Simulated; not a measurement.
**SiNH4 (doublet): correlated methods under varied settings at distance N1–H4 along a hydrogen transfer = 1.104 Å**

Aim: run SiNH4 (doublet) at one geometry under a spread of methods, basis sets, frozen cores, active spaces and options, and see what each costs and gives.

Method: the settings change from run to run; program: unnamed code, Gaussian basis.

## Step 1: The system

The geometry derives from fragments relaxed apart (PBE0/def2-TZVP) and kept rigid, so it is no stationary point. A hydrogen atom is moved between rigid fragments.

6 atoms, charge 0, spin multiplicity 2.

Atoms are counted from 1 here; the program's logs count them from 0.

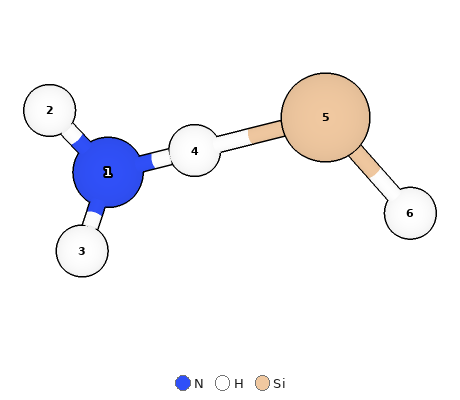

The geometry (nitrogen blue, hydrogen white, silicon light orange); atoms are numbered from 1 in the order of the file.

## Step 2: HF/cc-pVDZ

Input file in.yaml:

```yaml
crystal:
  periodic: [false, false, false]
  atoms:
    - {symbol: N, position_ang: [-1.768280, 0.019973, -0.019236]}
    - {symbol: H, position_ang: [-2.065560, 0.987807, -0.019236]}
    - {symbol: H, position_ang: [-2.065559, -0.382326, 0.861023]}
    - {symbol: H, position_ang: [-0.664280, 0.019973, -0.019236]}
    - {symbol: Si, position_ang: [1.003720, 0.019973, -0.019236]}
    - {symbol: H, position_ang: [1.400154, -1.459540, -0.019236]}
basis:
  gaussian: {orbitals: cc-pVDZ}
magnetization: {spin_polarized: false, initial_magnetization: 1}
hamiltonian: {xc: hf}
accuracy: high
output: {forces: true, orbitals: {seedname: orbitals}}
```

Launch:

```sh
$ dft run in.yaml --threads 1 --pin off --events-out ev --progress --plain --max-ram 2393MiB
```

Standard output:

```text
Functional definition: HF
  name "HF"
  cite "Fock, Z. Phys. 61, 126 (1930) doi:10.1007/BF01340294"
  parent pbe
  exchange = exact_x
  correlation = 0
1147 factors; integrals over basis functions are off by at most 3.7e-9 eV
mean field evaluation 1: about -9400.5366 eV, gradient 3.0e1 eV
mean field evaluation 2: about -9400.5376 eV, gradient 3.0e1 eV
mean field evaluation 4: about -9403.0532 eV, gradient 2.4e0 eV
mean field evaluation 8: about -9403.0924 eV, gradient 6.8e-2 eV
mean field evaluation 16: about -9403.6155 eV, gradient 6.8e-2 eV
mean field evaluation 32: about -9403.4770 eV, gradient 6.2e-1 eV
mean field evaluation 64: about -9403.0876 eV, gradient 4.5e-1 eV
mean field evaluation 96: about -9403.5336 eV, gradient 3.8e0 eV
mean field -9403.61207032 eV, -345.5763695871 hartree, gradient 6.2e-8 eV, S^2 0.750000; 4 other end points of the search recorded, 0 dependent functions left out
the calculation of the forces begins
reference -9403.61207032 eV, -345.5763695871 hartree; 13, 12 occupied and 39, 40 virtual orbitals, 1147 factors
Total energy: -9403.61207032 eV, -345.5763695871 hartree
Atom 0 at    -1.768280     0.019973    -0.019236 Å, force     1.783607    -0.632815    -0.128536 eV/Å
Atom 1 at    -2.065560     0.987807    -0.019236 Å, force     0.545552    -0.082331     0.040017 eV/Å
Atom 2 at    -2.065559    -0.382326     0.861023 Å, force     0.297256     0.096777    -0.104439 eV/Å
Atom 3 at    -0.664280     0.019973    -0.019236 Å, force    -5.390038     0.464855     0.174568 eV/Å
Atom 4 at     1.003720     0.019973    -0.019236 Å, force     3.117940     0.158081     0.021393 eV/Å
Atom 5 at     1.400154    -1.459540    -0.019236 Å, force    -0.354317    -0.004568    -0.003003 eV/Å
Dipole moment:    -0.170042     0.122627     0.275738 e Å
```

It took 2.2 s on 1 thread of Arm Neoverse V1, shared host.

## Step 3: CISD/6-31G

Edit in.yaml of step 2 so:

```diff
@@ -10,6 +10,5 @@
 basis:
-  gaussian: {orbitals: cc-pVDZ}
+  gaussian: {orbitals: 6-31G}
 magnetization: {spin_polarized: false, initial_magnetization: 1}
-hamiltonian: {xc: hf}
+correlation: {active_space: {ras: {orbitals: [6, 1, 17], electrons: 13, max_holes: 2, max_particles: 2}, fixed_orbitals: true}}
 accuracy: high
-output: {forces: true, orbitals: {seedname: orbitals}}
```

Launched as before.

Standard output:

```text
Functional definition: HF
  name "HF"
  cite "Fock, Z. Phys. 61, 126 (1930) doi:10.1007/BF01340294"
  parent pbe
  exchange = exact_x
  correlation = 0
710 factors; integrals over basis functions are off by at most 3.9e-9 eV
mean field evaluation 1: about -9399.0071 eV, gradient 2.8e1 eV
mean field evaluation 2: about -9399.0067 eV, gradient 2.8e1 eV
mean field evaluation 4: about -9401.1741 eV, gradient 2.1e0 eV
mean field evaluation 8: about -9401.2039 eV, gradient 5.2e-2 eV
mean field evaluation 16: about -9401.7140 eV, gradient 7.0e-2 eV
mean field evaluation 32: about -9401.6493 eV, gradient 2.5e0 eV
mean field -9401.71290050 eV, -345.5065763833 hartree, gradient 2.6e-8 eV, S^2 0.750000; 4 other end points of the search recorded, 0 dependent functions left out
reference -9401.71290050 eV, -345.5065763833 hartree; 13, 12 occupied and 17, 18 virtual orbitals, 710 factors
state -9406.37168621 eV, -345.6777836006 hartree
Total energy: -9406.37168621 eV, -345.6777836006 hartree
```

Run time: 1.4 s. Hardware: 1 thread of Arm Neoverse V1, shared host.

From the report: 27,462 determinants.

## Step 4: MP2 on UHF/cc-pVDZ

Edit in.yaml of step 3 so:

```diff
@@ -10,5 +10,4 @@
 basis:
-  gaussian: {orbitals: 6-31G}
-magnetization: {spin_polarized: false, initial_magnetization: 1}
-correlation: {active_space: {ras: {orbitals: [6, 1, 17], electrons: 13, max_holes: 2, max_particles: 2}, fixed_orbitals: true}}
-accuracy: high
+  gaussian: {orbitals: cc-pVDZ}
+magnetization: {spin_polarized: true, initial_magnetization: 1}
+correlation: {method: mp2, electrons: valence}
```

The command is unchanged.

Standard output:

```text
Functional definition: HF
  name "HF"
  cite "Fock, Z. Phys. 61, 126 (1930) doi:10.1007/BF01340294"
  parent pbe
  exchange = exact_x
  correlation = 0
492 factors; integrals over basis functions are off by at most 1.3e-3 eV
mean field evaluation 1: about -9400.5700 eV, gradient 2.2e1 eV
mean field evaluation 2: about -9400.5708 eV, gradient 2.2e1 eV
mean field evaluation 4: about -9403.1988 eV, gradient 2.1e0 eV
mean field evaluation 8: about -9403.2712 eV, gradient 1.3e-1 eV
mean field evaluation 16: about -9403.3272 eV, gradient 1.2e0 eV
mean field evaluation 32: about -9403.7309 eV, gradient 5.7e-2 eV
mean field -9403.73189175 eV, -345.5807729435 hartree, gradient 1.9e-6 eV, S^2 0.774251; 6 other end points of the search recorded, 0 dependent functions left out
6 core orbitals not correlated: weight in the atoms' cores, before any rotation towards them, 1.000 or more for the frozen orbitals, at most 0.000 for the correlated occupied ones
reference -9403.73189175 eV, -345.5807729435 hartree; 7, 6 occupied and 39, 40 virtual orbitals, 492 factors
second order -7.23027094 eV of doubles, -0.00000000 eV of singles
Total energy: -9410.96216269 eV, -345.8464804995 hartree
```

It took 1.1 s on 1 thread of Arm Neoverse V1, shared host.

From the report: ⟨S²⟩ of the determinant 0.774 (pure doublet: 0.75).

## Step 5: BCCD on ROHF/6-31G

Edit in.yaml of step 4 so:

```diff
@@ -10,4 +10,4 @@
 basis:
-  gaussian: {orbitals: cc-pVDZ}
-magnetization: {spin_polarized: true, initial_magnetization: 1}
-correlation: {method: mp2, electrons: valence}
+  gaussian: {orbitals: 6-31G, fitting: {mean_field: def2-universal-jkfit}}
+magnetization: {spin_polarized: false, initial_magnetization: 1}
+correlation: {method: bccd, electrons: all}
```

The command is unchanged.

Standard output, shortened:

```text
Functional definition: HF
  name "HF"
  cite "Fock, Z. Phys. 61, 126 (1930) doi:10.1007/BF01340294"
  parent pbe
[...]
277 factors; integrals over basis functions are off by at most 9.2e-2 eV
[...]
mean field -9401.71279702 eV, -345.5065725808 hartree, gradient 6.9e-7 eV, S^2 0.750000; 8 other end points of the search recorded, 0 dependent functions left out
[...]
determinant -9401.71279702 eV, -345.5065725808 hartree, with singles and doubles -9406.87658853 eV, -345.6963384184 hartree
determinant -9401.20339800 eV, -345.4878525119 hartree, with singles and doubles -9406.41711696 eV, -345.6794531496 hartree
determinant -9398.42650379 eV, -345.3858035319 hartree, with singles and doubles -9403.64057635 eV, -345.5774171642 hartree
determinant -9401.71279702 eV, -345.5065725808 hartree, with singles and doubles -9406.87690332 eV, -345.6963499867 hartree
determinant -9401.20339800 eV, -345.4878525119 hartree, with singles and doubles -9406.41683134 eV, -345.6794426535 hartree
reference -9401.71279702 eV, -345.5065725808 hartree; 13, 12 occupied and 17, 18 virtual orbitals, 277 factors
second order -4.40837501 eV of doubles, -0.02545327 eV of singles
cycle   1  -5.15735618 eV  change    6.8e-3 eV  update   2.9e-3
[...]
cycle  11  -5.15724910 eV  change   -1.9e-6 eV  update   2.7e-5
Total energy: -9406.87004612 eV, -345.6960979894 hartree
```

Wall time 3.6 s (1 thread of Arm Neoverse V1, shared host).

From the report: correlation -5.1572 eV; largest double amplitude 0.08.

## Step 6: All runs side by side

Where basis and cores are those of an earlier UCCSDT(Q)/cc-pVDZ run (-9412.2598 eV), and the state is the same kind, the miss against it is given.

```csv
level,correlated,functions,energy (eV),from UCCSDT(Q) (meV),time
HF/cc-pVDZ,,52,-9403.6121,8647.8,2.2 s
CISD/6-31G,valence,30,-9406.3717,,1.4 s
MP2 on UHF/cc-pVDZ,valence,52,-9410.9622,1297.7,1.1 s
BCCD on ROHF/6-31G,all,30,-9406.8700,,3.6 s
```

## Step 7: Summary of results

| quantity | value |
| --- | --- |
| runs | 4 |
| quickest | MP2 on UHF/cc-pVDZ, 1.1 s |
| slowest | BCCD on ROHF/6-31G, 3.6 s |

**Reading.** Total energies in different bases, with other cores or another treatment of relativity can't be set against each other. BCCD on ROHF/6-31G took 3 times as long as MP2 on UHF/cc-pVDZ; the jobs differ in more than the method. Hartree-Fock, CASSCF and CASCI lack dynamic correlation by design, so their misses are mostly that.
